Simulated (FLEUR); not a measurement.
**Energy of Ru along an even scaling of the cell**

System: Ru (2 atoms in the cell).
Method: Kohn-Sham DFT of a periodic cell, LDA, all-electron, no spin polarisation (FLEUR MaX-R8.1 (later development tree)).

The 5 runs differ only in the geometry, by an even scaling of the cell at fixed fractional positions. The structure derives from an entry of the Crystallography Open Database.

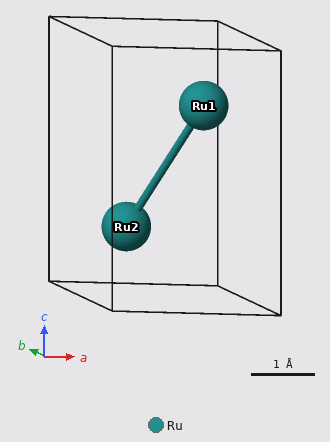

Figure 1. The structure of run 3 (ball-and-stick view of the cell of the calculation, seen slightly off an axis; atoms are numbered from 1 in the order of the input).

### Input of run 3
```
<?xml version="1.0" encoding="UTF-8" standalone="no"?>
<fleurInput fleurInputVersion="0.39">
   <comment>
      Ru                                                                                                  
   </comment>
   <calculationSetup>
      <cutoffs Kmax="4.36" Gmax="13.5" GmaxXC="13.5" numbands="0"/>
      <scfLoop itmax="60" minDistance="0.00001" maxIterBroyd="15" imix="Anderson" alpha="0.05" precondParam="0.0" spinf="2.0" sdNocoIR="T"/>
      <coreElectrons ctail="T" frcor="F" kcrel="0" coretail_lmax="0"/>
      <xcFunctional name="vwn" relativisticCorrections="F"/>
      <magnetism jspins="1"/>
      <soc l_soc="F" theta="0.0" phi="0.0" spav="F"/>
      <expertModes spex="0" secvar="F"/>
      <geometryOptimization l_f="F" forcealpha="1.0" forcemix="BFGS" epsdisp="0.00001" epsforce="0.00001"/>
      <ldaU l_linMix="F" mixParam="0.05" spinf="1.0"/>
   </calculationSetup>
   <cell>
      <bzIntegration valenceElectrons="32.0" mode="hist" fermiSmearingEnergy="0.00183747">
         <kPointListSelection listName="default-1"/>
         <!-- k-points included here -->
         <xi:include xmlns:xi="http://www.w3.org/2001/XInclude" href="kpts.xml"> </xi:include>
      </bzIntegration>
      <!-- symmetry operations included here -->
      <xi:include xmlns:xi="http://www.w3.org/2001/XInclude" href="sym.xml"> </xi:include>
      <bulkLattice scale="1.0000000000">
         <bravaisMatrix>
            <row-1>    5.1132209479426800     0.0000000000000000     0.0000000000000000</row-1>
            <row-2>   -2.5566104739713400     4.4281792361568231     0.0000000000000000</row-2>
            <row-3>    0.0000000000000000     0.0000000000000000     8.0916182929247409</row-3>
         </bravaisMatrix>
      </bulkLattice>
   </cell>
   <atomSpecies>
      <species name="Ruthenium (Ru)" element="Ru" atomicNumber="44">
         <mtSphere radius="2.25" gridPoints="767" logIncrement="0.017"/>
         <atomicCutoffs lmax="9" lnonsphr="7"/>
         <electronConfig flipSpins="F">
            <coreConfig>(1s1/2) (2s1/2) (2p1/2) (2p3/2) (3s1/2) (3p1/2) (3p3/2) (3d3/2) (3d5/2)</coreConfig>
            <valenceConfig>(4s1/2) (4p1/2) (4p3/2) (5s1/2) (4d3/2) (4d5/2)</valenceConfig>
            <stateOccupation state="(5s1/2)" spinUp="0.500000" spinDown="0.500000"/>
            <stateOccupation state="(4d3/2)" spinUp="1.400000" spinDown="1.400000"/>
            <stateOccupation state="(4d5/2)" spinUp="2.100000" spinDown="2.100000"/>
         </electronConfig>
         <energyParameters s="5" p="5" d="4" f="4"/>
         <lo type="SCLO" l="0" n="4" eDeriv="0"/>
         <lo type="SCLO" l="1" n="4" eDeriv="0"/>
         <lo type="SCLO" l="1" n="4" eDeriv="1"/>
         <lo type="SCLO" l="2" n="4" eDeriv="2"/>
         <lo type="SCLO" l="3" n="4" eDeriv="2"/>
      </species>
   </atomSpecies>
   <atomGroups>
      <atomGroup species="Ruthenium (Ru)">
         <relPos label="                   1">-1.000/3.000 1.000/3.000 -1.000/4.000</relPos>
         <relPos label="                   2">1.000/3.000 -1.000/3.000 1.000/4.000</relPos>
         <force calculate="T" relaxXYZ="TTT"/>
      </atomGroup>
   </atomGroups>
   <output dos="F" band="F" slice="F">
      <checks vchk="F" cdinf="F"/>
      <bandDOS minEnergy="-.5*Htr" maxEnergy="0.5*Htr" sigma="0.015" storeEVData="T"/>
      <vacuumDOS vacdos="F" integ="F" star="F" nstars="0" locx1="0.0" locy1="0.0" locx2="0.0" locy2="0.0" nstm="0" tworkf="0.0"/>
      <unfoldingBand unfoldBand="F" supercellX="1" supercellY="1" supercellZ="1"/>
      <plotting iplot="0" polar="F">
         <plot TwoD="T" vec1="  1.0  0.0  0.0" vec2="  0.0  1.0  0.0" vec3="  0.0  0.0  1.0" zero="  0.0  0.0  0.0" file="plot"/>
      </plotting>
      <chargeDensitySlicing numkpt="0" minEigenval="0.0" maxEigenval="0.0" nnne="0" pallst="F"/>
      <specialOutput eonly="F"/>
      <moessbauerParams electricFieldGradient="T" isomerShift="T" coreHyperfine="T" valenceHyperfine="T"/>
      <magneticCircularDichroism mcd="F" energyLo="-10.0" energyUp="0.0"/>
   </output>
  <!-- We include the file relax.xml here to enable relaxations (see documentation) -->
  <xi:include xmlns:xi="http://www.w3.org/2001/XInclude" href="relax.xml"> <xi:fallback/> </xi:include>
</fleurInput>
```

Command:
```bash
inpgen -f crystal.txt -profile fastHighL; fleur_MPI
```

Lattice vectors (Å) and fractional positions of run 3:
```
   2.705800    0.000000    0.000000
  -1.352900    2.343292    0.000000
   0.000000    0.000000    4.281900
Ru  0.666667  0.333333  0.750000
Ru  0.333333  0.666667  0.250000
```

Run 4 has the same physical settings and fractional positions; its lattice vectors (Å) are:
```
   2.741407    0.000000    0.000000
  -1.370703    2.374128    0.000000
   0.000000    0.000000    4.338247
```

### Results, with one run withheld

```tsv
run	volume per atom (Å³)	free energy per atom, from the lowest run given (meV)
1	12.760	9.61
2	13.032	0.00
3	13.575	19.04
4	14.118	?
5	14.389	123.16
```

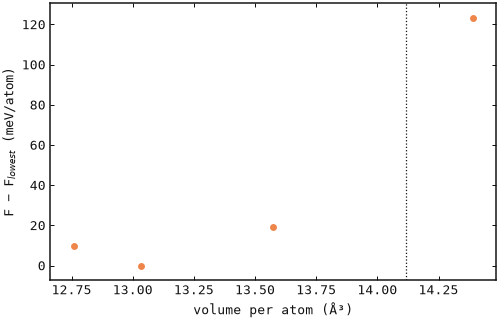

Figure 2. Free energy per atom of the runs given; the dotted line marks run 4.

What should run 4 give?

A quadratic polynomial in V^(−2/3) (the Birch–Murnaghan form), fitted to the 4 runs given, misses them by at most 0.18 meV per atom. With x = V^(−2/3) − 0.17712 Å⁻², it reads F = 8.6631 − 5961.7 x + 1.015e+06 x² (meV per atom). At run 4 it gives 79.66 meV per atom, and the run itself gives 79.93. The fit has its minimum at 13.088 Å³ per atom, where V d²F/dV² gives 358 GPa. Cell shape and fractional positions are held, so this is the stiffness under even scaling; the relaxed bulk modulus wasn't computed.

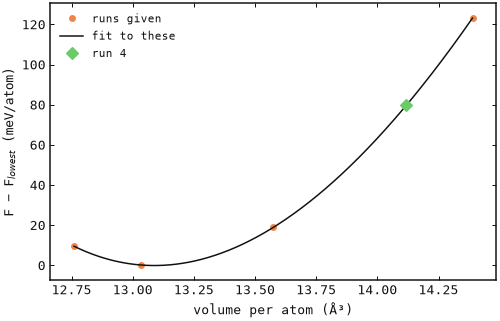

Figure 3. The fit and the withheld run.

### Output (run 4)
```
Welcome to FLEUR        (www.flapw.de)
      MaX-Release 8.1          (www.max-centre.eu)

 ========== k-point set info ==========
 Selected k-point list: default-1
 k-point list type: mesh
 11 x 11 x 6
 Number of k points: 64

 ------------Calculation Setup---------------------------
 Number of MPI-tasks      :            1
 Number of PE/node        :            1
 Number of OMP-threads    :            1
 Most efficient MPI parallelization for:
           1           2           4           8          16          32          64
 Additional eigenvalue parallelization possible
 Number of basis functions:          352
 Approximate size of matrices (H+S) per k-point:         0.002 GB
 --------------------------------------------------------

 Iteration:     1   Distance:      20.01294732 me/bohr^3

 Iteration:     2   Distance:      17.66731656 me/bohr^3

 Iteration:     3   Distance:       5.49867933 me/bohr^3

 Iteration:     4   Distance:       3.83289224 me/bohr^3

 Iteration:     5   Distance:       2.05211321 me/bohr^3

 Iteration:     6   Distance:       0.47040227 me/bohr^3

 Iteration:     7   Distance:       0.10679317 me/bohr^3

 Iteration:     8   Distance:       0.05646404 me/bohr^3

 Iteration:     9   Distance:       0.00723236 me/bohr^3

 Iteration:    10   Distance:       0.00070322 me/bohr^3

 Iteration:    11   Distance:       0.00068350 me/bohr^3

 Iteration:    12   Distance:       0.00020813 me/bohr^3

 Iteration:    13   Distance:       0.00003757 me/bohr^3

 Iteration:    14   Distance:       0.00002957 me/bohr^3

 Iteration:    15   Distance:       0.00000159 me/bohr^3

 ********************************************************************
 Run finished successfully
 Stop message:
   all done
 ********************************************************************
```

Run times: 5 timed runs behind this (LDA equation of state; inputs of 2 atoms) took 21 to 25 s of wall time each (median 23 s), on one thread of Arm Neoverse V2. The hosts were shared, so the times are rough.
